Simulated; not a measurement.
## HgSi₂H₆: single-point calculation

System: HgSi₂H₆ (Hg(SiH3)2).
Method: RKS PBE0-D4/def2-TZVP.

The geometry comes from this level: r2SCAN-D4/def2-SVP. Figures and captions count atoms from 1; the log counts them from 0 in places.

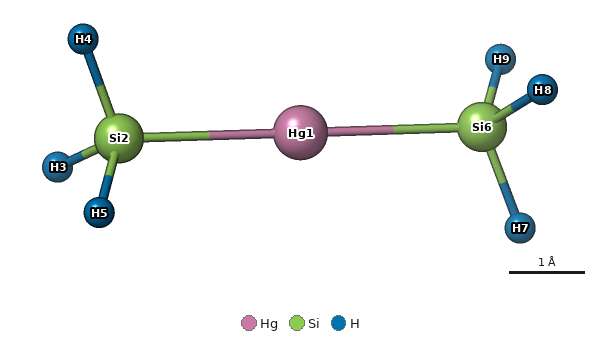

Figure 1. The input geometry (ball-and-stick view, seen at a tilt; atoms are numbered from 1 in the order of the input). Sticks mark near contacts. Bond lengths as drawn: Hg–Si 2.51 Å and H–Si 1.50 Å.

The input:
```yaml
crystal:
  periodic: [false, false, false]
  atoms:
    - {symbol: Hg, position_ang: [0.000720, 0.000047, -0.000008]}
    - {symbol: Si, position_ang: [-0.000461, -0.018869, 2.509587]}
    - {symbol: H, position_ang: [0.909871, -1.082664, 3.041347]}
    - {symbol: H, position_ang: [-1.374220, -0.282000, 3.045065]}
    - {symbol: H, position_ang: [0.461181, 1.295689, 3.059105]}
    - {symbol: Si, position_ang: [0.000953, 0.018960, -2.509564]}
    - {symbol: H, position_ang: [1.346410, 0.399287, -3.046416]}
    - {symbol: H, position_ang: [-0.998136, 1.000185, -3.040777]}
    - {symbol: H, position_ang: [-0.346328, -1.330635, -3.058339]}
basis:
  gaussian: {orbitals: def2-TZVP, initial_orbitals: start.molden}
hamiltonian: {xc: pbe0, dispersion: d4}
scf: {omitted_lower_state_checks: [starts]}
output: {forces: true, orbitals: {seedname: orbitals}}
```

Command:
```bash
dft run in.yaml --threads 4 --pin off --events-out ev --progress --plain --max-ram 3916MiB
```

The program's output:
```
Functional definition: PBE0
  name "PBE0"
  cite "Adamo & Barone, J. Chem. Phys. 110, 6158 (1999) doi:10.1063/1.478522"
  cite "Perdew, Burke & Ernzerhof, Phys. Rev. Lett. 77, 3865 (1996) doi:10.1103/PhysRevLett.77.3865"
  parent pbe
  parameter a = 0.25
  parameter kappa = 0.804
  parameter beta = 0.06672455060314922
  exchange = (1 - a)*pbe_x(kappa = kappa, mu = beta*pi^2/3) + a*exact_x
  correlation = pbe_c(beta = beta)
these checks for a lower state are left out or cut short: starts
1244 factors; their error is unknown
mean field evaluation 1: about -20021.7981 eV, gradient 9.3e1 eV
mean field evaluation 2: about -20023.1278 eV, gradient 1.9e0 eV
mean field evaluation 4: about -20023.2358 eV, gradient 1.1e-1 eV
mean field -20023.23586111 eV, -735.8403456592 hartree, gradient 4.9e-5 eV, S^2 0.000000; 0 other end points of the search recorded, 0 dependent functions left out
the calculation of the forces begins
reference -20023.23589984 eV, -735.8403470824 hartree; 27, 27 occupied and 126, 126 virtual orbitals, 1244 factors
Total energy: -20023.39337766 eV, -735.8461342856 hartree
Atom 0 at     0.000720     0.000047    -0.000008 Å, force     0.001180     0.000464     0.000284 eV/Å
Atom 1 at    -0.000461    -0.018869     2.509587 Å, force    -0.001071     0.000390    -0.077616 eV/Å
Atom 2 at     0.909871    -1.082664     3.041347 Å, force    -0.085572     0.099888    -0.029678 eV/Å
Atom 3 at    -1.374220    -0.282000     3.045065 Å, force     0.129441     0.024578    -0.029223 eV/Å
Atom 4 at     0.461181     1.295689     3.059105 Å, force    -0.043335    -0.123817    -0.031488 eV/Å
Atom 5 at     0.000953     0.018960    -2.509564 Å, force    -0.001182    -0.000921     0.077197 eV/Å
Atom 6 at     1.346410     0.399287    -3.046416 Å, force    -0.126333    -0.035600     0.030563 eV/Å
Atom 7 at    -0.998136     1.000185    -3.040777 Å, force     0.094074    -0.092129     0.029166 eV/Å
Atom 8 at    -0.346328    -1.330635    -3.058339 Å, force     0.032798     0.127146     0.030795 eV/Å
Dipole moment:     0.000312     0.000038     0.000016 e Å
Checks for a lower state left out: starts
```

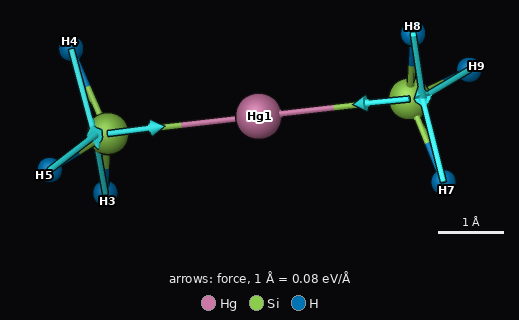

Figure 2. Forces on the atoms as teal arrows (ball-and-stick view, seen at a tilt; atoms are numbered from 1 in the order of the input); the smallest are left out. The largest act on all 6 H atoms (0.13 eV/Å); Si2, Si6 (0.08 eV/Å). The geometry is not a stationary point of this energy.

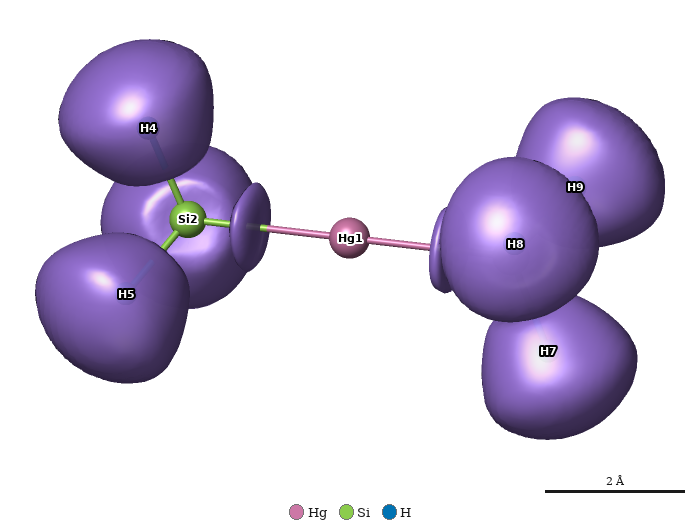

Figure 3. Isosurface of the electron localisation function at 0.8 (purple), seen at a tilt. Core shells and regions of very low density are left out. Along the contacts the grid gives the following. Si–Hg (2.51 Å): the ELF peaks at about 0.90 between the atoms, which marks a shared electron pair. Si–H (1.50 Å): the ELF climbs to about 1 towards the hydrogen, as it does in any bond to H.

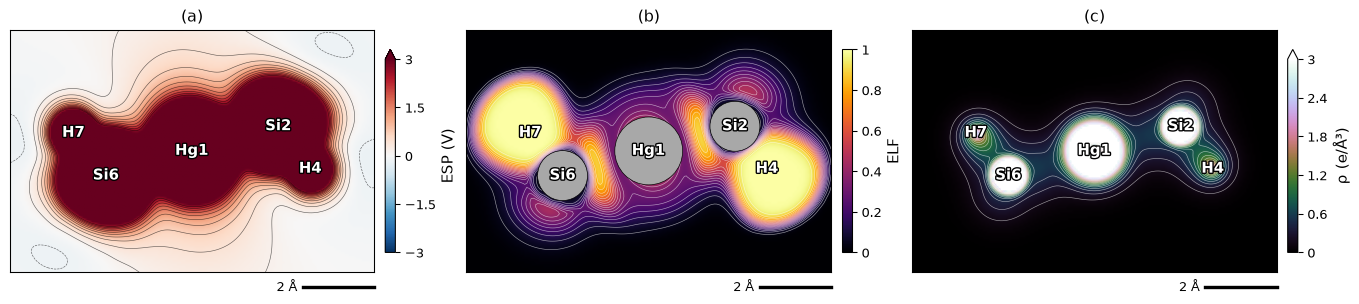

Figure 4. (a) molecular electrostatic potential; (b) electron localisation function; (c) total electron density on the plane of atoms Hg1, Si6 and H7. Grey discs, where drawn, cover atomic cores. The section cuts through Hg, Si and H sites. The potential has no marked negative region in this plane.

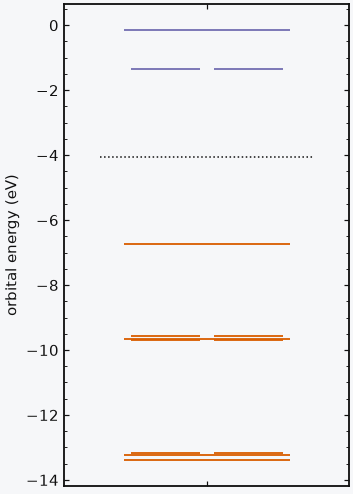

Figure 5. Orbital energies near the frontier; the dotted line parts filled from empty levels, and levels within 0.02 eV of each other stand side by side. Highest filled −6.74 eV, lowest empty −1.36 eV, 5.38 eV apart.

Results in brief:

- outcome: converged
- total energy: −20023.3934 eV
- mean-field energy: −20023.2359 eV
- dispersion energy: −0.1575 eV
- SCF solution under orbital rotations: stable
- HOMO: −6.74 eV
- LUMO: −1.36 eV
- largest force (length of the vector): 0.135 eV/Å
- dipole moment: 0.00 D
- hardware: 4 threads of Arm Neoverse V1, 95 GiB of memory available, shared host
- wall time: 2.7 s (CPU time 9.9 s)
- peak memory: 0.35 GiB
